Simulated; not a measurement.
# MgI2 (layers cut from the bulk crystal): band gap by G0W0 on PBE, part 2 of 2

How far does one-shot GW move the PBE gap of MgI2 (layers cut from the bulk crystal)?

PBE, then G0W0 on it, plane waves, PAW. Known limits of the many-body steps: not at the basis limit; coarse mesh for a sheet; no spin-orbit coupling.

So far. Step 3 (The PBE band structure): The gap is indirect, with the least direct gap 0.45 eV higher.

### Step 4. The quasiparticle correction

Now the one-shot GW correction: screening in the RPA, then the self-energy of the levels asked for. This step takes PAW set soft_1 files.

This step: G0W0 on PBE, plane waves, PAW; PAW set soft_1.

File input.yaml:

```yaml
crystal:
  lattice:
    - [4.1332292702, 0.0, 0.0]
    - [-2.0666146351, 3.5794815476, 0.0]
    - [0.0, 0.0, 29.9]
  atoms:
    - { symbol: I, position: [0.6666666667, 0.3333333333, 0.4437708976] }
    - { symbol: Mg, position: [0.0, 0.0, 0.5] }
    - { symbol: I, position: [0.3333333333, 0.6666666667, 0.5562291024] }
  periodic: [true, true, false]
kpoints:
  mp_grid: { grid: [6, 6, 1] }
hamiltonian:
  xc: pbe
  pseudopotentials: { kind: paw, paw: { folder: soft_1 } }
scf:
  occupations: { method: fixed }
  convergence: { dr2_threshold: 1.0e-10 }
gw:
  n_empty_bands: 526
  ecut_chi: 65.0
  qp_bands: [v2, c2]
  qp_kpoints: band_edges
  screening: { model: contour_deformation }
```

On the command line:

```console
> dft run input.yaml --threads 3 --pin off --max-ram 92160MiB --backend cuda --events-out ev --progress --plain --runs-dir out --devices 1 --max-vram 13GiB
```

Numbers of over 12 decimals in the logs are rounded to 6 here.

The log of the run:

```text
GPUs: using 1 of 1 available (devices: 1).
[...]
GPU FFT provider: cuFFT
GPU libraries: cuBLAS 13.8.2, cuFFT 12.4.0, cuSOLVER 12.3.4
Crystal: 3 atoms, lattice volume = 442.365 Å³
Basis set: ecut = 420 eV, 8547 PW (Γ)
Bands: 27, of which v1, the nominal top of the filled ones, is band 22 counted from 1 (21 counted from 0)
Symmetry: 12 space group operations
[...]
k-points: 7 of 36
[...]
GPU buffer pool allocated for 180000 grid points (all kernels)
[...]
SCF iter   9: F=-16953.011945 eV  HF=-16953.011945 eV  |F-HF|=2.91e-11  |Δ(HF+E_count)|=  7.20e-10  Δρ=3.07e-8  dr2=4.06e-12  ethr=1.00e-12  ⟨swp⟩=29.3  Hψ=1594  notcnv=0
SCF 1 converged in 9 iterations: F = -16953.011945 eV  dr2 = 4.06e-12
[...]
the band table was solved once the SCF had ended and its energy, with any forces and stress, was formed, with the checks that follow a solve (1205 applications of the Hamiltonian). They found nothing against the state; the energy, forces and stress were not computed again (output.eigenvalues in the input reference)
[...]
G₀W₀ screening: q 1/7
[... further progress lines ...]
SCF converged after 9 iterations
Free energy (F): -16953.011945 eV
[...]
Internal energy: -16953.011945 eV  (E = F + TS)
E sigma→0 (E₀):  -16953.011945 eV
Fermi energy:    -6.345027 eV
[...]
--- Band table (eV; the first three rows and the last of 7) ---
  k-point 0: bands = [... 18 lower, -6.6169, -6.6169, -6.3450, -6.3450, -2.2594, -1.3987 (-1.3987°), -0.3890 (-0.3961°), -0.3146, ... 1 higher]
  k-point 1: bands = [... 18 lower, -7.1518, -6.9378, -6.9118, -6.4373, -1.6067 (-1.6067°), -0.8617 (-0.8618°), -0.2717 (-0.2739°), -0.1581, ... 1 higher]
  k-point 2: bands = [... 18 lower, -7.9055, -7.3405, -6.9739, -6.6908, -2.2523, -0.8733, -0.3703 (-0.3702°), 0.5242, ... 1 higher]
  k-point 6: bands = [... 18 lower, -8.8179, -8.3294, -7.1620, -7.1620, -1.9237, 0.0585, 0.0585, 1.6953, ... 1 higher]
  ° read free of the cell's end (the report's vacuum.weakly_bound_levels)
--- G₀W₀: contour deformation, 6 samples at zero and on the imaginary axis and 2 off it, 36 q-points, 526 empty bands' worth ---
  eigenvalues of the whole cell's RPA ε∞ on this k-mesh (on a slab, of 1 + 4πα/V) = 1.1659, 1.7228, 1.7228; static W/v taken at q = 0 is 0.717881
  gw.qp_kpoints: band_edges: 6 of 7 stored k-points solved, in 1 pass; an edge of the gap read off the rows below is read off those points alone
    valence top: of the k-points left out ik 5 came nearest to being solved in a further pass, in band 22 (counted from 1, as in the quasiparticle table): it holds the edge there only if its correction is more favourable than any solved in that band by at least 0.605 eV; those differ by 0.137 eV
    conduction bottom: of the k-points left out ik 5 came nearest to being solved in a further pass, in band 23 (counted from 1, as in the quasiparticle table): it holds the edge there only if its correction is more favourable than any solved in that band by at least 0.659 eV; those differ by 0.171 eV
    ik  band        ε_KS         Σx   Σc(E_QP)       V_xc       Z   E_QP_lin       E_QP  E_QP is
     0    21     -6.3450   -17.7463     1.4741   -15.0420  0.8003    -7.5966    -7.5751  root
     0    22     -6.3450   -17.7463     1.4741   -15.0420  0.8003    -7.5966    -7.5751  root
     0    23     -2.2594    -6.3821    -2.9121   -10.2534  0.8374    -1.2899    -1.3002  root
     0    24     -1.3987    -5.5967    -3.1940    -9.6887  0.8281    -0.4910    -0.5007  root
     1    21     -6.9118   -17.2712     1.6053   -14.3645  0.7946    -8.2402    -8.2132  root
     1    22     -6.4373   -17.6704     1.5023   -14.9271  0.7993    -7.7006    -7.6782  root
     1    23     -1.6067    -7.1872    -3.0974   -11.3472  0.8241    -0.5298    -0.5442  root
     1    24     -0.8617    -4.2942    -2.8469    -7.9502  0.8402    -0.0447    -0.0527  root
     2    21     -6.9739   -17.0884     1.6681   -14.0599  0.7947    -8.3650    -8.3342  root
     2    22     -6.6908   -17.4657     1.5722   -14.6176  0.7966    -7.9916    -7.9666  root
     2    23     -2.2523    -6.4438    -3.1166   -10.5480  0.8206    -1.2529    -1.2647  root
     2    24     -0.8733    -4.5498    -2.9485    -8.3359  0.8361    -0.0271    -0.0357  root
     3    21     -7.1053   -16.9621     1.6943   -13.8964  0.7931    -8.5084    -8.4767  root
     3    22     -6.8184   -17.3794     1.6090   -14.4777  0.7952    -8.1375    -8.1111  root
     3    23     -2.7050    -6.3199    -2.9996   -10.2746  0.8237    -1.7395    -1.7499  root
     3    24     -0.8856    -5.3910    -3.1086    -9.4038  0.8283     0.0289     0.0187  root
     4    21     -7.1048   -17.0488     1.6710   -14.0311  0.7925    -8.4815    -8.4514  root
     4    22     -6.8016   -17.1981     1.6059   -14.2726  0.7965    -8.1489    -8.1213  root
     4    23     -1.5174    -7.6154    -3.3039   -12.0457  0.8110    -0.3735    -0.3911  root
     4    24     -0.3816    -3.3961    -2.5373    -6.6730  0.8498     0.3648     0.3580  root
     6    21     -7.1620   -17.0196     1.7155   -13.9368  0.7919    -8.5612    -8.5293  root
     6    22     -7.1620   -17.0196     1.7155   -13.9368  0.7919    -8.5612    -8.5293  root
     6    23     -1.9237    -6.8705    -3.1219   -11.0490  0.8171    -0.8528    -0.8672  root
     6    24      0.0585    -5.1873    -3.1466    -9.3033  0.8231     1.0418     1.0279  root
```

Elapsed: 48 s, on 1 × NVIDIA H100 80GB HBM3 (shared by 6 runs) with 3 threads of AMD EPYC 7R13 (Zen 3), shared host; peak memory 2.2 GiB.

This step gave:

```
bands summed                                 : 548
plane waves in the screening matrix          : 537
q-points in the mesh                         : 36
G0W0 gap on the mesh                         : 5.825 eV
k of the valence top                         : 0, 0, 0
k of the conduction bottom                   : 0, -0.5, 0
starting gap on the mesh                     : 3.640 eV
Z at the valence top                         : 0.8003
Z at the conduction bottom                   : 0.8237
least direct G0W0 gap on the computed points : 6.275 eV
```

The gap on the mesh goes from 3.64 eV to 5.83 eV, a correction of +2.19 eV. Between the two edge states, bare exchange in place of the xc potential would open the gap by 6.66 eV, and correlation takes back 4.47 eV.

Limits: finite bands, cutoff and mesh; coarse mesh for a sheet; no spin-orbit coupling. v1 is the top filled band, c1 the lowest empty one. The levels before and after the correction (eV, zero at the valence-band top of each column):

|  | conduction bottom | valence top |
| --- | --- | --- |
| Kohn-Sham | 3.64 | 0.00 |
| G0W0 | 5.83 | 0.00 |

|  | level | occupation | energy (eV) |
| --- | --- | --- | --- |
| Kohn-Sham | Γ v2-v1 | 2 | 0.000 |
| Kohn-Sham | Γ c1 | 0 | 4.086 |
| Kohn-Sham | Γ c2 | 0 | 4.946 |
| Kohn-Sham | (0 -0.5 0) v2 | 2 | -0.760 |
| Kohn-Sham | (0 -0.5 0) v1 | 2 | -0.473 |
| Kohn-Sham | (0 -0.5 0) c1 | 0 | 3.640 |
| Kohn-Sham | (0 -0.5 0) c2 | 0 | 5.459 |
| G0W0 | Γ v2-v1 | 2 | 0.000 |
| G0W0 | Γ c1 | 0 | 6.275 |
| G0W0 | Γ c2 | 0 | 7.074 |
| G0W0 | (0 -0.5 0) v2 | 2 | -0.902 |
| G0W0 | (0 -0.5 0) v1 | 2 | -0.536 |
| G0W0 | (0 -0.5 0) c1 | 0 | 5.825 |
| G0W0 | (0 -0.5 0) c2 | 0 | 7.594 |

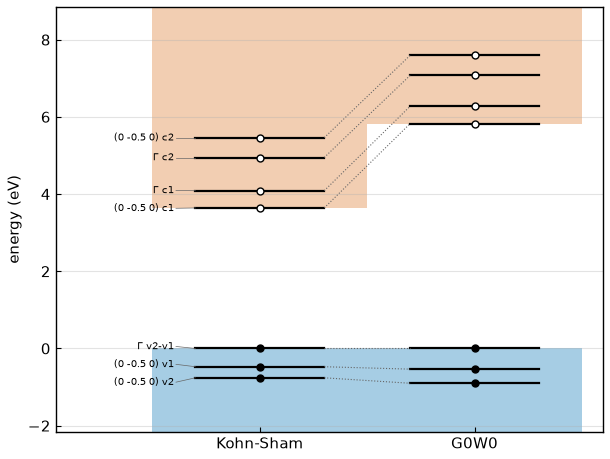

Levels before and after the correction. Shaded: valence and conduction bands. Filled marks are occupied levels, open marks empty ones.

The parts of the quasiparticle energy at the two band edges (eV; QP = start + Σx + Σc − Vxc):

| run | edge | start | Σx | Σc | Vxc | Z | QP |
| --- | --- | --- | --- | --- | --- | --- | --- |
| G0W0 | valence top | -6.34 | -17.75 | 1.47 | -15.04 | 0.80 | -7.58 |
| G0W0 | conduction bottom | -2.71 | -6.32 | -3.00 | -10.27 | 0.82 | -1.75 |

### Step 5. Spin-orbit coupling

The many-body steps leave out spin-orbit coupling, so its effect is taken from a two-component run, with twice the bands.

This step: DFT, PBE with spin-orbit coupling, plane waves, PAW; PAW set soft_1.

File input.yaml:

```yaml
crystal:
  lattice:
    - [4.1332292702, 0.0, 0.0]
    - [-2.0666146351, 3.5794815476, 0.0]
    - [0.0, 0.0, 29.9]
  atoms:
    - { symbol: I, position: [0.6666666667, 0.3333333333, 0.4437708976] }
    - { symbol: Mg, position: [0.0, 0.0, 0.5] }
    - { symbol: I, position: [0.3333333333, 0.6666666667, 0.5562291024] }
  periodic: [true, true, false]
kpoints:
  mp_grid: { grid: [6, 6, 1] }
  band_path:
    path: [[0.0, 0.0, 0.0], [0.5, 0.0, 0.0], [0.3333333333, 0.3333333333, 0.0]]
    npoints: 1
hamiltonian:
  xc: pbe
  pseudopotentials: { kind: paw_fr, paw: { folder: soft_1 } }
scf:
  occupations: { method: fixed }
  n_extra_bands: 10
magnetization:
  noncollinear: true
  spin_orbit: true
output:
  eigenvalues: true
  forces: true
  stress: true
```

The log of the run:

```text
[...]
GPUs: using 1 of 1 available (devices: 1).
[...]
non-collinear run that drives no moment, with spin-orbit: no starting moment large enough to seed its density (crystal.atoms[].spin), no starting occupations that ask for one, no magnetisation constraint and no magnetic field, so the semilocal B_xc is pinned to zero
[...]
GPU FFT provider: cuFFT
GPU libraries: cuBLAS 13.8.2, cuFFT 12.4.0, cuSOLVER 12.3.4
Crystal: 3 atoms, lattice volume = 442.365 Å³
Basis set: ecut = 420 eV, 8547 PW (Γ), exchange–correlation on 60×60×400 points (8 copies of the dense FFT grid, shifted against one another)
Bands: 54, of which v1, the nominal top of the filled ones, is band 44 counted from 1 (43 counted from 0)
Symmetry: 12 space group operations + 12 with time reversal
[...]
k-points: 7 of 36
Projection manifold: j_resolved (fully-relativistic pseudo-atomic orbitals)
[...]
GPU buffer pool allocated for 180000 grid points (all kernels)
[...]
SCF iter   1: F=—  HF=-16959.251547 eV  |F-HF|=—  |Δ(HF+E_count)|=         —  Δρ=7.95e-3  dr2=5.43e-1  dr2_m=0.00e0 (ungated)  ethr=1.26e-3  |M|=0.00e0 ∫|m|=0.00e0 μB  |m|>n=0.0e0 m-floor=0.0e0 τ_xc=0.0e0  β_m=0.30  ⟨swp⟩=3.0  Hψ=1314  notcnv=0  defer=44
[...]
spin=Noncollinear: Resta preconditioning applied to the charge; magnetization (m_x, m_y, m_z) channels mix plain (no charge-response kernel on spin).
SCF iter   2: F=—  HF=-16959.150667 eV  |F-HF|=—  |Δ(HF+E_count)|=   1.01e-1  Δρ=5.22e-3  dr2=1.87e-1  dr2_m=0.00e0 (ungated)  ethr=1.23e-3  |M|=0.00e0 ∫|m|=0.00e0 μB  |m|>n=0.0e0 m-floor=0.0e0 τ_xc=0.0e0  β_m=0.51  ⟨swp⟩=3.1  Hψ=247  notcnv=0  defer=42
[...]
SCF iter   7: F=-16959.123380 eV  HF=-16959.123380 eV  |F-HF|=2.64e-9  |Δ(HF+E_count)|=   7.76e-7  Δρ=3.14e-6  dr2=6.36e-8  dr2_m=0.00e0 (ungated)  ethr=2.27e-10  |M|=0.00e0 ∫|m|=0.00e0 μB  |m|>n=0.0e0 m-floor=0.0e0 τ_xc=0.0e0  ⟨swp⟩=30.6  Hψ=1884  notcnv=0
SCF 1 converged in 7 iterations: F = -16959.123380 eV  dr2 = 6.36e-8
[...]
SCF converged after 7 iterations
Magnetization: |M| = 0.0000 μB,  M = (+0.0000, +0.0000, +0.0000) μB
Absolute magnetization: 0.0000 μB (∫|m|)
  site 0: m = (+0.0000, +0.0000, +0.0000) μB, |m| = 0.0000 μB  (R = 1.20 Å)
  site 1: m = (+0.0000, +0.0000, +0.0000) μB, |m| = 0.0000 μB  (R = 1.20 Å)
  site 2: m = (+0.0000, +0.0000, +0.0000) μB, |m| = 0.0000 μB  (R = 1.20 Å)
Free energy (F): -16959.123380 eV
[...]
Internal energy: -16959.123380 eV  (E = F + TS)
E sigma→0 (E₀):  -16959.123380 eV
Fermi energy:    -5.980411 eV
[...]
--- Forces (eV/Å), atoms counted from 1 ---
  atom   1  I     -0.00000000    -0.00000000    -0.09704162
  atom   2  Mg     0.00000000     0.00000000     0.00000000
  atom   3  I     -0.00000000     0.00000000     0.09704162
  max |Σ_I F_I| component: 4.63e-18 eV/Å
--- 2D stress c σ (N/m, compression-positive) ---
        0.878691       0.000000       0.000000
        0.000000       0.878691       0.000000
        0.000000       0.000000       0.000000
  P = ½ c Tr σ = 0.8787 N/m
--- Band table (eV; the first three rows and the last of 7) ---
  k-point 0: bands = [... 40 lower, -6.2657, -6.2657, -5.9804, -5.9804, -2.2476, -2.2476, -1.3904 (-1.3904°), -1.3904 (-1.3904°), ... 6 higher]
  k-point 1: bands = [... 40 lower, -6.6694, -6.6694, -6.2676, -6.2676, -1.5977 (-1.5977°), -1.5977 (-1.5977°), -0.8565 (-0.8565°), -0.8565 (-0.8565°), ... 6 higher]
  k-point 2: bands = [... 40 lower, -7.0614, -7.0614, -6.4854, -6.4854, -2.2423, -2.2423, -0.8684, -0.8684, ... 6 higher]
  k-point 6: bands = [... 40 lower, -7.1781, -7.1781, -7.0307, -7.0307, -1.9219, -1.9219, 0.0371, 0.0371, ... 6 higher]
  ° read free of the cell's end (the report's vacuum.weakly_bound_levels)
```

Run time: 9.4 s. Hardware: 1 × NVIDIA H100 80GB HBM3 (shared by 6 runs) with 3 threads; peak memory 1.1 GiB; 14 s of CPU time.

This step gave:

| Quantity | Value |
| --- | --- |
| gap | 3.286 eV |
| valence top at | Γ |
| conduction bottom at | M |
| least direct gap | 3.733 eV |
| cell height | 29.9 Å |
| thickness between outer atoms | 3.363 Å |
| ionisation potential (top face) | 5.980 eV |
| electron affinity (top face) | 2.694 eV |

The gap stands −0.35 eV against PBE.

With spin-orbit coupling the PBE gap goes from 3.640 eV to 3.286 eV, a change of −0.354 eV, read at the same corners and edge points and on the mesh. Added to the G0W0 gap, 5.825 eV, it gives 5.471 eV.

### Step 6. What came out

* PBE gap: 3.64 eV, indirect
* G0W0 gap on the mesh: 5.83 eV, from k = Γ to k = (0.000, -0.500, 0.000)
* with the spin-orbit change: 5.47 eV
* GW settings: 6×6×1 mesh, 526 empty bands, screening to 65 eV, PAW set soft_1 files
* known limits: not at the basis limit; coarse mesh for a sheet

In words: G0W0 changes the gap by +2.19 eV, from 3.64 eV to 5.83 eV on the mesh: the valence edge shifts by −1.23 eV and the conduction edge by +0.96 eV on the run's own scale; in a sheet such absolute shifts are far from their band limit. Z is 0.80 and 0.82 at the edges, as usual for well-defined quasiparticles. The GW step took 48 s, about 6.9 times the 7 s of the PBE step. The run is at finite bands, cutoff and mesh; with a second rung (238 bands and 36 eV gave 5.70 eV, 548 bands and 65 eV 5.83 eV), a line in one over the bands estimates the limit at 5.92 eV on this mesh. The mesh in the plane is coarse for a sheet; gap and any exciton binding can still move on denser ones.

[Paths, hosts, dates, memory and timing lines, banners, echoed tables and standing remarks are left out of the program output.]

[Logs are printed without paths, hosts, clocks, repeated set-up lines and the standing remarks that a program may print on its own settings, such as how far it seeks lower states.]

[Runs of the session that timed out or met a known fault of the program may be left out.]

[Cells called generated may have been cut or substituted from an entry of the Crystallography Open Database or the Materials Project.]

[Hosts, paths, dates, database ids (printed as entryN), source tags and the programs' standing remarks are cut or masked in the printed files.]
